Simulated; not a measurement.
# Which axis? Three views of GeP

GeP (space group I4̄2m, No. 121); a = 5.167 Å and c = 12.492 Å. Cell and atoms were relaxed with PBEsol.

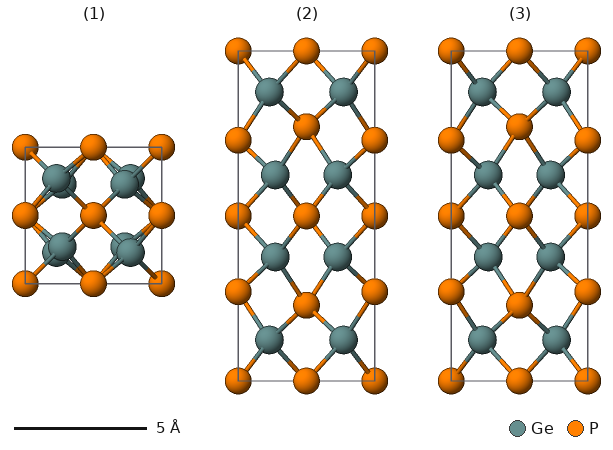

**Which panel looks down c?** Panel (1). Down c the outline of a tetragonal cell is a square, 5.17 Å on a side. The other two show rectangles of 5.17 by 12.49 Å.

Atoms that lie behind one another merge in such a view: the 30 balls drawn show at 23 places down a, 23 places down b and 17 places down c.

The structure is taken as given: this run doesn't tell whether it is the form that the compound takes at room conditions.

The run (cell relaxation, PBEsol, GeP, 8 atoms, k-mesh 10×10×10, cutoff 420 eV) took 1.9 min on 4 threads of Arm Neoverse V2, shared host.
